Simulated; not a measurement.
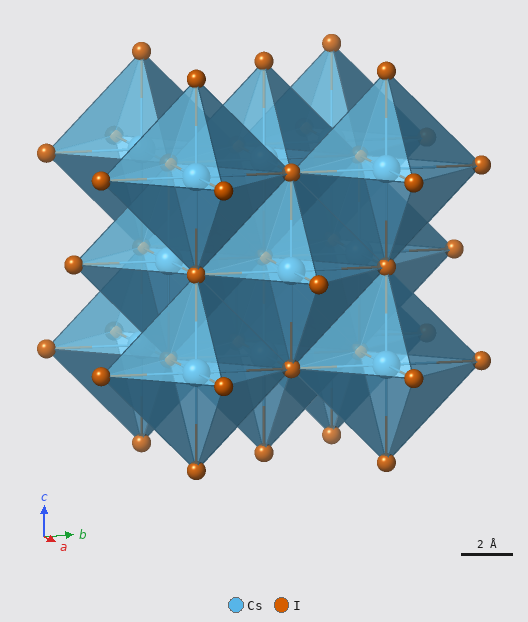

**Figure 1.** The input geometry (polyhedral view of the cell 4 times as large as that of the calculation, set on its symmetry axes, seen slightly off an axis; polyhedra are completed across the faces of the cell).

**Dielectric-response calculation, with input and output: CsI**

System: CsI (2 atoms in the cell).
Method: DFT, r2SCAN, plane waves, PAW, no spin polarisation.

The structure derives from a Materials Project entry. The geometry comes from this level: r2SCAN.

Input
```yaml
crystal:
  lattice:
    - [0.0, 3.892760349, 3.892760349]
    - [3.892760349, 0.0, 3.892760349]
    - [3.892760349, 3.892760349, 0.0]
  atoms:
    - { symbol: Cs, position: [0.0, 0.0, 0.0] }
    - { symbol: I, position: [0.5, 0.5, 0.5] }
kpoints:
  mp_grid: { grid: [6, 6, 6] }
hamiltonian:
  xc: r2scan
scf:
  occupations: { method: fixed }
dielectric: {}
```

Machine: 2 threads of Arm Neoverse V1, 24 GiB of memory available, shared host.

Launch command:
```bash
dft run input.yaml --threads 2 --pin off --max-ram 2211MiB --backend cpu --events-out ev --progress --plain --runs-dir out
```

What the program printed
```
Engine: dft, aarch64-unknown-linux-gnu
Pseudopotentials: kind: paw
Pseudopotential: Cs, paw, valence charge 9, recommended cutoff 500 eV (meta_gga), Cs.paw
Pseudopotential: I, paw, valence charge 17, recommended cutoff 500 eV (meta_gga), I.paw
Functional definition: r2SCAN
  parameter k0 = 0.174
  parameter k1 = 0.065
  parameter a1 = 4.9479
  exchange = r2scan_x(k0 = k0, k1 = k1, a1 = a1)
  correlation = r2scan_c
Crystal: 2 atoms, lattice volume = 117.979 Å³
Basis set: ecut = 500 eV, 2975 PW (Γ), exchange–correlation on 180×180×180 points (64 copies of the dense FFT grid, shifted against one another)
Bands: 17, of which v1, the nominal top of the filled ones, is band 13 counted from 1 (12 counted from 0)
Symmetry: 48 space group operations
k-points: 30 of 216 (irreducible under 8 space group operations, time reversal used)
Non-local potential: Cs, projectors of the file, l = 0: 3, l = 1: 2, l = 2: 2, l = 3: 2
Non-local potential: I, projectors of the file, l = 0: 2, l = 1: 2, l = 2: 2, l = 3: 2
PAW form: soft (Blöchl's): semilocal exchange-correlation on the pseudo side does not see the compensation charge
PAW frozen core: Cs, regenerated for the run's functional (the file was generated under x = pbe(κ = 0.804, μ = 0.2195149727645171), c = pbe(β = 0.06672455060314922))
PAW frozen core: I, regenerated for the run's functional (the file was generated under x = pbe(κ = 0.804, μ = 0.2195149727645171), c = pbe(β = 0.06672455060314922))
PAW one-centre angular grid: Cs, 302 points (default); XC on 160 Gauss nodes
PAW one-centre angular grid: I, 590 points (default); XC on 160 Gauss nodes
Initial density: superposition of atomic densities (neutral atoms: chi_scale 0, normalization atom), corrected by the library's trained network
Initial wavefunctions: pseudopotential atomic-orbital guess
Functional: x = r2scan, c = r2scan; τ floored in thin density (d = 2e-4 eV/Å³)
SCF iter   1: F=—  HF=-13217.484499 eV  |F-HF|=—  |Δ(HF+E_count)|=         —  Δρ=2.20e-3  dr2=5.39e-3  dr2_τ=6.15e-4  ethr=1.77e-3  ⟨swp⟩=6.0  Hψ=2373  notcnv=0  defer=55
preconditioner: auto → none  [insulator: Δε(μ)=4.554 eV  Ē_g=11.455 eV  n_scr=14 (ndim 8)  ℏωp=12.8 eV  f_vac=0.189  ε∞_Penn≈2.2]
SCF iter   2: F=—  HF=-13217.498193 eV  |F-HF|=—  |Δ(HF+E_count)|=   1.37e-2  Δρ=8.04e-4  dr2=5.17e-4  dr2_τ=5.90e-5  ethr=2.07e-5  ⟨swp⟩=4.5  Hψ=1306  notcnv=0  defer=58
SCF iter   3: F=—  HF=-13217.498312 eV  |F-HF|=—  |Δ(HF+E_count)|=   1.19e-4  Δρ=2.01e-4  dr2=3.08e-5  dr2_τ=3.82e-6  ethr=1.99e-6  ⟨swp⟩=2.5  Hψ=975  notcnv=0  defer=58
SCF iter   4: F=—  HF=-13217.498348 eV  |F-HF|=—  |Δ(HF+E_count)|=   3.51e-5  Δρ=3.95e-5  dr2=4.04e-6  dr2_τ=2.87e-8  ethr=1.18e-7  ⟨swp⟩=2.0  Hψ=812  notcnv=0  defer=58
SCF iter   5: F=—  HF=-13217.498345 eV  |F-HF|=—  |Δ(HF+E_count)|=   2.58e-6  Δρ=1.06e-5  dr2=2.40e-7  dr2_τ=5.58e-9  ethr=1.56e-8  ⟨swp⟩=2.6  Hψ=859  notcnv=0  defer=55
SCF iter   6: F=—  HF=-13217.498367 eV  |F-HF|=—  |Δ(HF+E_count)|=   2.25e-5  Δρ=2.78e-6  dr2=1.59e-8  dr2_τ=2.36e-10  ethr=9.24e-10  ⟨swp⟩=3.0  Hψ=1010  notcnv=0  defer=54
SCF iter   7: F=-13217.498368 eV  HF=-13217.498368 eV  |F-HF|=2.55e-11  |Δ(HF+E_count)|=   1.22e-8  Δρ=1.86e-7  dr2=6.95e-11  dr2_τ=2.11e-12  ethr=1.00e-12  ⟨swp⟩=6.3  Hψ=3024  notcnv=0
SCF 1 converged in 7 iterations: F = -13217.498368 eV  dr2 = 6.95e-11
  greatest PAW one-centre occupation: 0.998 electrons in one spin orbital (limit 2), on the I atom at site 1 (counted from 0), in its partial waves of l = 2
NSCF: frozen V_eff on 2 k-points
DFPT response loops at Γ: preconditioner auto → none (the input reference at scf.mixing.eps_inf says where Resta's filter doesn't serve); β = 0.50; Broyden in place of MSR1
SCF converged after 7 iterations
Free energy (F): -13217.498368 eV
Harris-Foulkes:  -13217.498368 eV  (|F-HF|=2.55e-11)
Internal energy: -13217.498368 eV  (E = F + TS)
E sigma→0 (E₀):  -13217.498368 eV
Fermi energy:    1.514680 eV
--- Per-component energies (eV) ---
  E_band       = -499.762959
  E_kinetic    = 331.178995
  E_local      = -2730.015073  (includes V_loc(G=0)·N_el)
  E_nonlocal   = -60.796648
  E_hartree    = 1335.863063
  E_xc         = -283.888638
  E_vxc        = -278.206540  (∫ρ·V_xc dr)
  E_paw        = -9932.810136  (= ΣΔE_a)
  E_vpaw       = -448.790460  (= ΣTr[D̂ρ^β])
  E_aug_tail   = -0.000030  (compensation charges beyond the density's cutoff)
  E_vtau       = 15.140261  (kinetic-family band-sum trace: ∫τ·v_τ [+ j·A + Jᵃ·Aᵃ] dr)
  E_ewald      = -1877.152834
  E_core_change = 0.122932  (= ΣΔE_core)
  E_smearing   = -0.000000  (= −TS)
  E_closure    = -0.000000  (closes the sum)
  Σ components = -13217.498368   (vs F -13217.498368, Δ=0.00e0)
--- Band table (eV; the first three rows and the last of 30) ---
  k-point 0: bands = ["-41.8810", "-41.8810", "-41.8785", "-41.8785", "-41.8785", "-18.9345", "-8.9691", "-5.3745", "-5.3745", "-5.3745", "1.5147", "1.5147", "1.5147", "5.9928", "7.6891", "7.6891", "7.6891"]
  k-point 1: bands = ["-41.8810", "-41.8810", "-41.8785", "-41.8785", "-41.8785", "-18.9324", "-8.9803", "-5.3750", "-5.3750", "-5.3608", "1.2876", "1.4277", "1.4277", "6.5149", "7.6203", "7.9562", "7.9562"]
  k-point 2: bands = ["-41.8810", "-41.8810", "-41.8785", "-41.8785", "-41.8785", "-18.9281", "-9.0027", "-5.3759", "-5.3759", "-5.3334", "0.9111", "1.2660", "1.2660", "7.4328", "7.9479", "8.7057", "8.7057"]
  k-point 29: bands = ["-41.8810", "-41.8810", "-41.8785", "-41.8785", "-41.8785", "-18.9236", "-8.9539", "-5.5154", "-5.4658", "-5.3737", "1.1777", "1.2506", "1.3484", "6.9718", "8.4684", "8.7023", "9.3347"]
--- Dielectric response (ions clamped): 1 representative field direction + reference, on 30 of 216 k-points (Σ response iterations 8) ---
  k mesh reduced under 8 symmetry operations, with k and −k counted as one. Each operation leaves every solved perturbation unchanged. A smaller set is not considered because the run solves the response to a homogeneous field
  ε∞ (high-frequency dielectric tensor):
        2.624931    -0.000000     0.000000
        0.000000     2.624931    -0.000000
        0.000000    -0.000000     2.624931
  Born effective charges Z* (e; rows j = field, columns β = displacement):
    site 0:
         1.19448    0.00000    0.00000
        -0.00000    1.19448   -0.00000
        -0.00000   -0.00000    1.19448
    site 1:
        -1.19448   -0.00000    0.00000
         0.00000   -1.19448    0.00000
         0.00000    0.00000   -1.19448
  Z* charge neutrality: 1.778e-5 e pre-enforcement
  k-mesh period / interband length: 33.0 Å / 1.46 Å = 22.56 at k = (0.0000, 0.0000, 0.0000), direct gap 4.478 eV — 14 or more, which is no proof of convergence
```

Key numbers

- outcome: converged
- space group (tolerance 0.01 Å): Fm-3m (225)
- electrons treated: 26
- free energy: −13217.4984 eV
- Fermi energy: 1.515 eV
- gap on the k-point mesh: 4.48 eV
- ε∞ (xx, yy, zz): 2.62, 2.62, 2.62
- Born charges (mean of the diagonal): Cs1 (1.19 e); I2 (−1.19 e)
- wall time: 33 s (CPU time 64 s)
- peak memory: 1.7 GiB
